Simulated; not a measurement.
# Magnetic state of hypothetical GdSi3 from several starts

A self-consistent run ends on one state, which hangs on the start. Several orders of hypothetical GdSi3 are therefore started and their energies compared.

Main program and level: unnamed code; PBE with U = 6 eV on Gd f; plane-wave spin-polarised DFT, collinear, default PAW files, relaxation of atoms and cell.

## (1) The starting structure

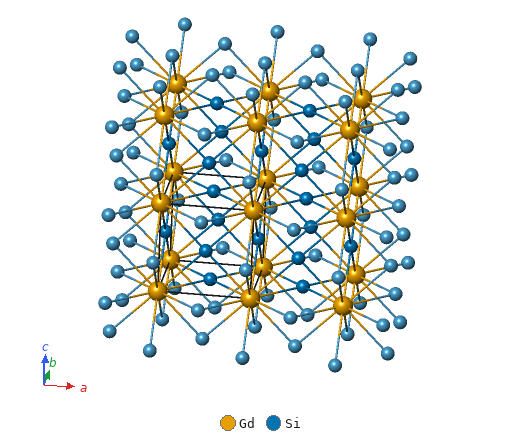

The cell as given, slightly off an axis (gadolinium orange, silicon blue). 2×1×2 cells are drawn. Some periodic images of atoms are drawn too.

## (2) A first, coarse relaxation

Cell and atoms are relaxed together, until forces and stress fall under their thresholds.

input.yaml

```yaml
crystal:
  lattice:
    - [4.434615, 0.0, 0.0]
    - [0.0, 4.434615, 0.0]
    - [0.0, 0.0, 4.434615]
  atoms:
    - { symbol: Gd, position: [0.0, 0.0, 0.0], spin: 7.0 }
    - { symbol: Si, position: [0.0, 0.5, 0.5] }
    - { symbol: Si, position: [0.5, 0.5, 0.0] }
    - { symbol: Si, position: [0.5, 0.0, 0.5] }
magnetization:
  spin_polarized: true
kpoints:
  mp_grid: { grid: [6, 6, 6] }
hamiltonian:
  xc: pbe
  hubbard:
    sites: [{ species: Gd, l: f, u_eff: 6.0 }]
    projectors: ortho-atomic
scf:
  occupations: { method: fermi_dirac, width: 0.1 }
  lower_state_search: "off"
relax:
  adjacent_minimum: "off"
  f_tol: 0.05
  max_steps: 40
  cell: { stress_tol: 0.5 }
```

Launch:

```bash
> dft run input.yaml --threads 2 --pin off --max-ram 5120MiB --backend cpu --events-out ev --progress --plain --runs-dir out
```

Numbers of over 12 decimals in the logs are rounded to 6 here.

The log of the run:

```text
Engine: dft, aarch64-unknown-linux-gnu
Pseudopotentials: kind: paw
Pseudopotential: Gd, paw, valence charge 18, recommended cutoff 420 eV (normal), Gd.paw
Pseudopotential: Si, paw, valence charge 4, recommended cutoff 420 eV (normal), Si.paw
Functional definition: PBE
  parameter kappa = 0.804
  parameter beta = 0.066725
  exchange = pbe_x(kappa = kappa, mu = beta*pi^2/3)
  correlation = pbe_c(beta = beta)
Crystal: 4 atoms, lattice volume = 87.210 Å³
Basis set: ecut = 420 eV, 1743 PW (Γ), exchange–correlation on 60×60×60 points (8 copies of the dense FFT grid, shifted against one another)
Bands: 23, of which v1, the nominal top of the filled ones, is band 15 counted from 1 (14 counted from 0)
Symmetry: 48 space group operations
Space group: Pm-3m (ITA 221), of the structure as read, at distance tolerance 4.4e-5 Å
Magnetic group: BNS 221.92 (UNI 1594), of the structure as read, at distance tolerance 4.4e-5 Å
k-points: 20 of 216
Non-local potential: Gd, projectors of the file, l = 0: 3, l = 1: 2, l = 2: 2, l = 3: 3
Non-local potential: Si, projectors of the file, l = 0: 2, l = 1: 2, l = 2: 2
PAW form: soft (Blöchl's): semilocal exchange-correlation on the pseudo side does not see the compensation charge
PAW one-centre angular grid: Gd, 590 points (default); XC on 64 Gauss nodes
PAW one-centre angular grid: Si, 110 points (default); XC on 64 Gauss nodes
Initial density: superposition of atomic densities (chi_scale 0.1, normalization cell, long waves kept (reshape's long-wave potential 0.00 eV rms))
Starting moments: Σ|m| = 7 μB on 1 of 4 sites
Initial wavefunctions: pseudopotential atomic-orbital guess
Functional: x = pbe(κ = 0.804, μ = 0.219515), c = pbe(β = 0.066725)
SCF iter   1: F=—  HF=-11237.066102 eV  |F-HF|=—  |Δ(HF+E_count)|=         —  Δρ=1.85e-1 (↑1.43e-1 ↓1.85e-1)  dr2=1.51e0  dr2_m=2.14e1  M=7.444 μB ∫|m|=7.510 μB  β_m=1.00  ethr=3.10e-3  ⟨swp⟩=5.5  Hψ=4430  notcnv=0
preconditioner: auto → Kerker (q_TF=auto, 2.284 Å⁻¹)  [metal: Δε(μ)=0.028 eV  Ē_g=9.006 eV  σ=0.100 eV  W_gap=0.07  n_scr=18 (ndim 8)  ℏωp=19.9 eV  f_vac=0.000  D(μ)=1.91/eV (n_scr^D=6)]
spin=Collinear: Kerker preconditioning applied to the charge; magnetization (m = ρ↑ − ρ↓) channel mixes plain (no charge-response kernel on spin).
SCF iter   2: F=—  HF=-11233.050942 eV  |F-HF|=—  |Δ(HF+E_count)|=    4.02e0  Δρ=2.69e-2 (↑8.88e-3 ↓2.69e-2)  dr2=6.64e-1  dr2_m=1.42e-1  M=7.185 μB ∫|m|=7.323 μB  β_m=0.30  ethr=3.10e-3  ⟨swp⟩=2.4  Hψ=2238  notcnv=0  defer=29
SCF iter   3: F=—  HF=-11236.708671 eV  |F-HF|=—  |Δ(HF+E_count)|=    3.66e0  Δρ=1.30e-2 (↑1.26e-2 ↓1.30e-2)  dr2=7.44e-2  dr2_m=1.18e-1  M=7.159 μB ∫|m|=7.289 μB  β_m=0.30  ethr=2.21e-3  ⟨swp⟩=2.6  Hψ=1952  notcnv=0  defer=29
SCF iter   4: F=—  HF=-11238.263290 eV  |F-HF|=—  |Δ(HF+E_count)|=    1.55e0  Δρ=9.51e-3 (↑9.51e-3 ↓8.01e-3)  dr2=9.11e-3  dr2_m=6.00e-2  M=7.145 μB ∫|m|=7.270 μB  β_m=0.30  ethr=2.48e-4  ⟨swp⟩=3.0  Hψ=2202  notcnv=0  defer=27
SCF iter   5: F=—  HF=-11238.972954 eV  |F-HF|=—  |Δ(HF+E_count)|=   7.10e-1  Δρ=7.73e-3 (↑7.73e-3 ↓4.60e-3)  dr2=4.95e-3  dr2_m=2.99e-2  M=7.133 μB ∫|m|=7.256 μB  β_m=0.30  ethr=3.04e-5  ⟨swp⟩=2.2  Hψ=1676  notcnv=0  defer=22
Mixer restart at iter 5: flushing history
spin-set hold released at iteration 5 (site moments contracting): the magnetisation degrees of freedom join the quasi-Newton model from the next iteration; the mixer history was flushed
SCF iter   6: F=—  HF=-11239.312172 eV  |F-HF|=—  |Δ(HF+E_count)|=   3.39e-1  Δρ=5.54e-3 (↑5.54e-3 ↓2.72e-3)  dr2=4.02e-3  dr2_m=1.33e-2  M=7.124 μB ∫|m|=7.246 μB  β_m=0.65  ethr=1.65e-5  ⟨swp⟩=2.1  Hψ=1722  notcnv=0  defer=22
[...]
SCF iter  12: F=-11239.644527 eV  HF=-11239.644527 eV  |F-HF|=9.70e-10  |Δ(HF+E_count)|=   6.87e-9  Δρ=7.66e-7 (↑7.49e-7 ↓7.66e-7)  dr2=2.91e-9  dr2_m=1.76e-11  M=7.095 μB ∫|m|=7.214 μB  ethr=3.33e-10  ⟨swp⟩=4.1  Hψ=2708  notcnv=0
SCF 1 converged in 12 iterations: F = -11239.644527 eV  dr2 = 2.91e-9
[...]
relax step   1: F+E_penalty+E_count = -11239.64452744 eV  Δ(F+E_penalty+E_count) = +0.000e0 eV  max|allowed force component| = 9.943e-31 eV/Å  Δτ_max = 0.0000 Å  P = -10.216 GPa  Ω = 87.210 Å³  (12 SCF iters, dr2 threshold 1.00e-7 eV, accepted)
[...]
relax step   2: F+E_penalty+E_count = -11240.16219808 eV  Δ(F+E_penalty+E_count) = -5.177e-1 eV  max|allowed force component| = 5.277e-31 eV/Å  Δτ_max = 0.0000 Å  P = -2.312 GPa  Ω = 75.067 Å³  energy of the carried Pulay correction = +1.500e-3 eV  (7 SCF iters, dr2 threshold 4.00e-7 eV, accepted)
[...]
relax step   4: F+E_penalty+E_count = -11240.17903230 eV  Δ(F+E_penalty+E_count) = -1.623e-3 eV  max|allowed force component| = 2.737e-31 eV/Å  Δτ_max = 0.0000 Å  P = -0.011 GPa  Ω = 72.842 Å³  energy of the carried Pulay correction = +1.800e-3 eV  (5 SCF iters, dr2 threshold 4.00e-7 eV, accepted)
[...]
relax step   5: F+E_penalty+E_count = -11240.17833036 eV  Δ(F+E_penalty+E_count) = +7.019e-4 eV  max|allowed force component| = 4.239e-31 eV/Å  Δτ_max = 0.0000 Å  P = -0.030 GPa  Ω = 72.842 Å³  stress off target by 2.99e-2 GPa  SCF on the basis re-selected at this cell (its energy is not comparable with the rows above)  (5 SCF iters)
basis re-selected at this cell: Δ(F+E_penalty+E_count) = +7.019e-4 eV, ΔP = -0.019 GPa vs the last step (what re-selecting the basis moved, of the pressure what is left beyond the Pulay correction that the steps carried, after the strain that the cell walked since its last selection, with what the two solves' SCF thresholds leave and, on support functions, any second-order correction that the steps lacked; it is no m [...]
SCF converged after 5 iterations
Magnetization: 7.0284 μB (18.5142 up, 11.4858 down)
Absolute magnetization: 7.1886 μB (∫|ρ↑−ρ↓|, with the PAW one-centre terms)
Spin contamination: 0.1217 ħ² per cell (⟨S²⟩ above its minimum at these occupations)
Per-site moments (μB) at R_I (Å): [(7.018909, 1.218156), (-0.020649, 1.218156), (-0.020649, 1.218156), (-0.020649, 1.218156)]
Free energy (F): -11240.178330 eV
Harris-Foulkes:  -11240.178330 eV  (|F-HF|=6.18e-11)
Internal energy: -11240.099788 eV  (E = F + TS)
E sigma→0 (E₀):  -11240.139059 eV
Entropy (-TS):   -0.078542 eV (-19.636 meV/atom)
Fermi energy:    11.876476 eV
--- Per-component energies (eV) ---
  E_band       = 16.651604
  E_kinetic    = 527.691863
  E_local      = -2438.625870  (includes V_loc(G=0)·N_el)
  E_nonlocal   = 360.013109
  E_hartree    = 1046.221920
  E_xc         = -402.690560
  E_vxc        = -398.198503  (∫ρ·V_xc dr)
  E_hubbard    = 0.185884  (on-site DFT+U / exact-exchange correction)
  E_vhub       = -20.758677  (the Hubbard potential's part of the band-sum identity)
  E_paw        = -7983.056286  (= ΣΔE_a)
  E_vpaw       = -105.914177  (= ΣTr[D̂ρ^β])
  E_aug_tail   = 0.000024  (compensation charges beyond the density's cutoff)
  E_ewald      = -2349.839872
  E_smearing   = -0.078542  (= −TS)
  E_closure    = 0.000000  (closes the sum)
  Σ components = -11240.178330   (vs F -11240.178330, Δ=0.00e0)
--- Forces (eV/Å), atoms counted from 1 ---
  atom   1  Gd     0.00000000    -0.00000000     0.00000000
  atom   2  Si     0.00000000    -0.00000000     0.00000000
  atom   3  Si     0.00000000    -0.00000000     0.00000000
  atom   4  Si     0.00000000     0.00000000     0.00000000
  max |Σ_I F_I| component: 5.40e-31 eV/Å
--- Stress (GPa, compression-positive) ---
       -0.029941       0.000000       0.000000
       -0.000000      -0.029941       0.000000
        0.000000       0.000000      -0.029941
  P = ⅓ Tr σ = -0.0299 GPa (-0.299 kbar)
Occupation matrices written to <dir>
--- Relaxed structure (4 steps of the walk, 4 accepted, 1 SCFs on fresh bases) ---
  F+E_penalty+E_count = -11240.17833036 eV   max|allowed force component| = 4.239e-31 eV/Å   (the final SCF, on the basis selected at the relaxed cell)
  cell:  # Å, volume = 72.8421 Å³
    - [4.176323, 0, 0]
    - [0, 4.176323, 0]
    - [0, 0, 4.176323]
  atoms:
    - { symbol: Gd, position: [0, 0, 0] }
    - { symbol: Si, position: [0, 0.5, 0.5] }
    - { symbol: Si, position: [0.5, 0.5, 0] }
    - { symbol: Si, position: [0.5, 0, 0.5] }
```

Elapsed: 13 s, on 2 threads of Arm Neoverse V1, shared host; peak memory 0.47 GiB.

Relaxation path:

| step | energy less that of the first step (eV) | largest force component (eV/Å) | pressure (GPa) | volume (Å³) |
| --- | --- | --- | --- | --- |
| 1 | 0.0000 | 0.0000 | -10.22 | 87.21 |
| 2 | -0.5177 | 0.0000 | -2.31 | 75.07 |
| 3 | -0.5329 | 0.0000 | 0.80 | 72.13 |
| 4 | -0.5345 | 0.0000 | -0.01 | 72.84 |
| 5* | -0.5338 | 0.0000 | -0.03 | 72.84 |

Relaxation steps marked * repeat the geometry before them on a plane-wave basis chosen anew for their cell, so energy and pressure can jump there.

The run keeps the 48 symmetry operations that it works with, so distortions that break them were not tested.

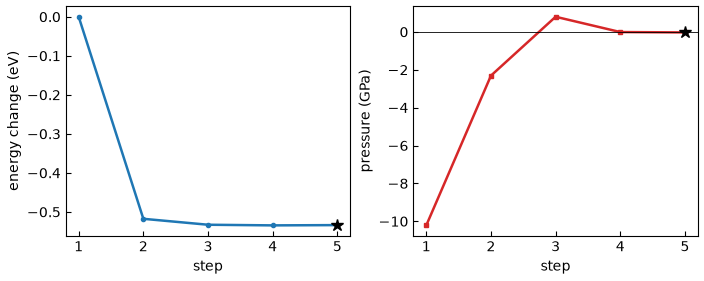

Energy and pressure along the relaxation. Stars mark steps on a basis chosen anew.

| conventional cell, symmetrised | before | after | change |
| --- | --- | --- | --- |
| a (Å) | 4.435 | 4.176 | -5.8 % |
| b (Å) | 4.435 | 4.176 | -5.8 % |
| c (Å) | 4.435 | 4.176 | -5.8 % |
| volume (Å³/atom) | 21.80 | 18.21 | -16.5 % |

Final coordinates:

```cif
data_structure
_symmetry_space_group_name_H-M 'P 1'
_symmetry_Int_Tables_number 1
_cell_length_a 4.1763
_cell_length_b 4.1763
_cell_length_c 4.1763
_cell_angle_alpha 90.000
_cell_angle_beta 90.000
_cell_angle_gamma 90.000
_cell_volume 72.84
loop_
_atom_site_label
_atom_site_type_symbol
_atom_site_fract_x
_atom_site_fract_y
_atom_site_fract_z
_atom_site_occupancy
Gd1 Gd 0.00000 0.00000 0.00000 1
Si2 Si 0.00000 0.50000 0.50000 1
Si3 Si 0.50000 0.50000 0.00000 1
Si4 Si 0.50000 0.00000 0.50000 1
```

The relaxation ends with a pressure of -0.03 GPa.

## (3) Relaxation

This relaxation starts from the cell in which the run before ended, with a plane-wave basis chosen for that cell.

input.yaml, the sections that differ from step 2:

```yaml
crystal:
  lattice:
    - [4.17632279, 0.0, 0.0]
    - [0.0, 4.17632279, 0.0]
    - [0.0, 0.0, 4.17632279]
  atoms:
    - { symbol: Gd, position: [0.0, 0.0, 0.0], spin: 7.0 }
    - { symbol: Si, position: [0.0, 0.5, 0.5] }
    - { symbol: Si, position: [0.5, 0.5, 0.0] }
    - { symbol: Si, position: [0.5, 0.0, 0.5] }
kpoints:
  mp_grid: { grid: [10, 10, 10] }
relax:
  adjacent_minimum: "off"
  f_tol: 0.01
  max_steps: 60
  cell: {}
# magnetization, hamiltonian, scf: as in step 2
```

The log of the run:

```text
[...]
Crystal: 4 atoms, lattice volume = 72.842 Å³
Basis set: ecut = 420 eV, 1365 PW (Γ), exchange–correlation on 60×60×60 points (8 copies of the dense FFT grid, shifted against one another)
Bands: 23, of which v1, the nominal top of the filled ones, is band 15 counted from 1 (14 counted from 0)
Symmetry: 48 space group operations
[...]
k-points: 56 of 1000
[...]
Starting moments: Σ|m| = 7 μB on 1 of 4 sites
[...]
SCF iter   1: F=—  HF=-11237.761590 eV  |F-HF|=—  |Δ(HF+E_count)|=         —  Δρ=2.02e-1 (↑1.52e-1 ↓2.02e-1)  dr2=1.76e0  dr2_m=2.09e1  M=7.340 μB ∫|m|=7.440 μB  β_m=1.00  ethr=3.10e-3  ⟨swp⟩=6.1  Hψ=12749  notcnv=0
[...]
SCF iter  15: F=-11240.207556 eV  HF=-11240.207556 eV  |F-HF|=2.49e-9  |Δ(HF+E_count)|=   1.03e-8  Δρ=3.16e-6 (↑3.16e-6 ↓1.87e-6)  dr2=2.87e-9  dr2_m=3.96e-9  M=7.006 μB ∫|m|=7.202 μB  ethr=3.33e-10  ⟨swp⟩=4.3  Hψ=7881  notcnv=0
SCF 1 converged in 15 iterations: F = -11240.207556 eV  dr2 = 2.87e-9
[...]
relax step   1: F+E_penalty+E_count = -11240.20755609 eV  Δ(F+E_penalty+E_count) = +0.000e0 eV  max|allowed force component| = 4.735e-30 eV/Å  Δτ_max = 0.0000 Å  P = -0.437 GPa  Ω = 72.842 Å³  (15 SCF iters, dr2 threshold 1.00e-7 eV, accepted)
[...]
relax step   2: F+E_penalty+E_count = -11240.20781365 eV  Δ(F+E_penalty+E_count) = -2.576e-4 eV  max|allowed force component| = 4.992e-31 eV/Å  Δτ_max = 0.0000 Å  P = +0.371 GPa  Ω = 72.130 Å³  energy of the carried Pulay correction = +9.844e-5 eV  (5 SCF iters, dr2 threshold 4.00e-7 eV, accepted)
[...]
relax step   4: F+E_penalty+E_count = -11240.20809657 eV  Δ(F+E_penalty+E_count) = +4.506e-5 eV  max|allowed force component| = 1.144e-30 eV/Å  Δτ_max = 0.0000 Å  P = -0.004 GPa  Ω = 72.455 Å³  stress off target by 4.42e-3 GPa  SCF on the basis re-selected at this cell (its energy is not comparable with the rows above)  (5 SCF iters)
[...]
SCF converged after 5 iterations
Magnetization: 7.0044 μB (18.5022 up, 11.4978 down)
Absolute magnetization: 7.2014 μB (∫|ρ↑−ρ↓|, with the PAW one-centre terms)
[...]
Per-site moments (μB) at R_I (Å): [(7.017071, 1.215997), (-0.025724, 1.215997), (-0.025724, 1.215997), (-0.025724, 1.215997)]
Free energy (F): -11240.208097 eV
[...]
Internal energy: -11240.143145 eV  (E = F + TS)
E sigma→0 (E₀):  -11240.175621 eV
Entropy (-TS):   -0.064952 eV (-16.238 meV/atom)
Fermi energy:    11.995139 eV
[...]
--- Stress (GPa, compression-positive) ---
       -0.004421       0.000000       0.000000
        0.000000      -0.004421      -0.000000
        0.000000      -0.000000      -0.004421
  P = ⅓ Tr σ = -0.0044 GPa (-0.044 kbar)
Occupation matrices written to <dir>
--- Relaxed structure (3 steps of the walk, 3 accepted, 1 SCFs on fresh bases) ---
[...]
cell:  # Å, volume = 72.4554 Å³
    - [4.168920, 0, 0]
    - [0, 4.168920, 0]
    - [0, 0.0, 4.168920]
  atoms:
    - { symbol: Gd, position: [0, 0, 0] }
    - { symbol: Si, position: [0, 0.500000, 0.500000] }
    - { symbol: Si, position: [0.500000, 0.500000, 0] }
    - { symbol: Si, position: [0.500000, 0, 0.500000] }
```

The job ended after 26 s (2 threads; peak memory 0.56 GiB).

Relaxation path:

| step | energy less that of the first step (eV) | largest force component (eV/Å) | pressure (GPa) | volume (Å³) |
| --- | --- | --- | --- | --- |
| 1 | 0.0000 | 0.0000 | -0.44 | 72.84 |
| 2 | -0.0003 | 0.0000 | 0.37 | 72.13 |
| 3 | -0.0006 | 0.0000 | 0.00 | 72.46 |
| 4* | -0.0005 | 0.0000 | 0.00 | 72.46 |

Relaxation steps marked * repeat the geometry before them on a plane-wave basis chosen anew for their cell, so energy and pressure can jump there.

Forces are held to the 48 operations that the run works with; a distortion that breaks them can't arise in this run.

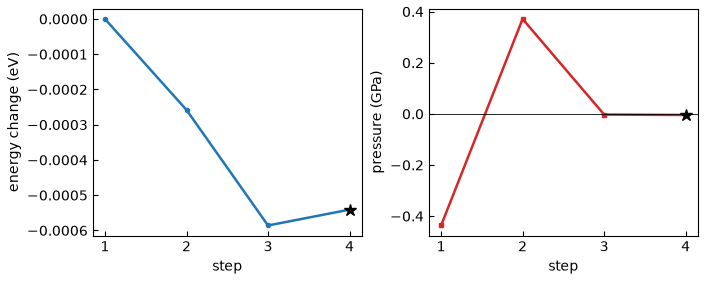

Energy and pressure along the relaxation. Stars mark steps on a basis chosen anew.

| conventional cell, symmetrised | before | after | change |
| --- | --- | --- | --- |
| a (Å) | 4.176 | 4.169 | -0.2 % |
| b (Å) | 4.176 | 4.169 | -0.2 % |
| c (Å) | 4.176 | 4.169 | -0.2 % |
| volume (Å³/atom) | 18.21 | 18.11 | -0.5 % |

The relaxed structure:

```cif
data_structure
_symmetry_space_group_name_H-M 'P 1'
_symmetry_Int_Tables_number 1
_cell_length_a 4.1689
_cell_length_b 4.1689
_cell_length_c 4.1689
_cell_angle_alpha 90.000
_cell_angle_beta 90.000
_cell_angle_gamma 90.000
_cell_volume 72.46
loop_
_atom_site_label
_atom_site_type_symbol
_atom_site_fract_x
_atom_site_fract_y
_atom_site_fract_z
_atom_site_occupancy
Gd1 Gd 0.00000 0.00000 0.00000 1
Si2 Si 0.00000 0.50000 0.50000 1
Si3 Si 0.50000 0.50000 0.00000 1
Si4 Si 0.50000 0.00000 0.50000 1
```

## (4) Start 1: ferro +

The first start has every moment pointing the same way.

input.yaml, the sections that differ from step 3:

```yaml
crystal:
  lattice:
    - [4.16892049, 0.0, 0.0]
    - [0.0, 4.16892049, 0.0]
    - [0.0, 0.0, 4.16892049]
  atoms:
    - { symbol: Gd, position: [0.0, 0.0, 0.0], spin: 7.0 }
    - { symbol: Si, position: [0.0, 0.5, 0.5] }
    - { symbol: Si, position: [0.5, 0.5, 0.0] }
    - { symbol: Si, position: [0.5, 0.0, 0.5] }
scf:
  occupations: { method: fermi_dirac, width: 0.1 }
checkpoint:
  write: ground.run
  compress: false
  write_wavefunctions: false
  write_every: 100000
# magnetization, kpoints, hamiltonian: as in step 3
# relax: removed
```

The log of the run:

```text
[...]
Crystal: 4 atoms, lattice volume = 72.455 Å³
Basis set: ecut = 420 eV, 1365 PW (Γ)
Bands: 23, of which v1, the nominal top of the filled ones, is band 15 counted from 1 (14 counted from 0)
Symmetry: 48 space group operations
[...]
k-points: 56 of 1000
[...]
Starting moments: Σ|m| = 7 μB on 1 of 4 sites
[...]
SCF iter   1: F=—  HF=-11239.623017 eV  |F-HF|=—  |Δ(HF+E_count)|=         —  Δρ=3.87e-2 (↑1.37e-2 ↓3.87e-2)  dr2=1.21e0  dr2_m=2.47e-1  M=6.942 μB ∫|m|=7.156 μB  β_m=0.30  ethr=3.10e-3  ⟨swp⟩=6.0  Hψ=12496  notcnv=0
[...]
SCF iter   9: F=-11240.208174 eV  HF=-11240.208174 eV  |F-HF|=4.51e-10  |Δ(HF+E_count)|=   7.86e-8  Δρ=1.02e-6 (↑1.02e-6 ↓9.33e-7)  dr2=1.26e-9  dr2_m=3.74e-10  M=7.004 μB ∫|m|=7.201 μB  ethr=3.33e-10  ⟨swp⟩=3.6  Hψ=10460  notcnv=0
SCF 1 converged in 9 iterations: F = -11240.208174 eV  dr2 = 1.26e-9
[...]
SCF converged after 9 iterations
Magnetization: 7.0044 μB (18.5022 up, 11.4978 down)
Absolute magnetization: 7.2014 μB (∫|ρ↑−ρ↓|, with the PAW one-centre terms)
[...]
Per-site moments (μB) at R_I (Å): [(7.017071, 1.215997), (-0.025723, 1.215997), (-0.025723, 1.215997), (-0.025723, 1.215997)]
Free energy (F): -11240.208174 eV
[...]
Internal energy: -11240.143222 eV  (E = F + TS)
E sigma→0 (E₀):  -11240.175698 eV
Entropy (-TS):   -0.064952 eV (-16.238 meV/atom)
Fermi energy:    11.995107 eV
[...]
Occupation matrices written to <dir>
```

Run time: 8 s. Hardware: 2 threads; peak memory 0.54 GiB.

Site moment by atom:

| atom | site moment (μB) |
| --- | --- |
| Gd1 | 7.02 |
| Si2 | -0.03 |
| Si3 | -0.03 |
| Si4 | -0.03 |

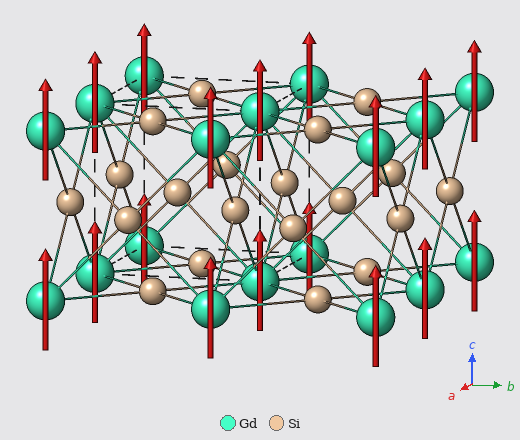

Site moment as arrows, the longest 7.02 μB. Up and down stand for the sign. Arrows give size and sign along the axis of quantisation, drawn up and down the page. 2×2×1 cells are drawn. Some periodic images of atoms are drawn too.

The run ends ferromagnetic, with moments up to 7.02 μB.

[end of part 1 of 2]

[Logs and program files are shortened in this print: banners, set-up blocks, solver, clock and traceback lines can be left out without a mark of their own.]

[Logs are printed without paths, hosts, clocks, repeated set-up lines and the standing remarks that a program may print on its own settings, such as how far it seeks lower states.]

[Hosts, paths, dates, database ids (printed as entryN), source tags and the programs' standing remarks are cut or masked in the printed files.]

[Where a cell is said to come from a database of computed structures, the database is the Materials Project.]
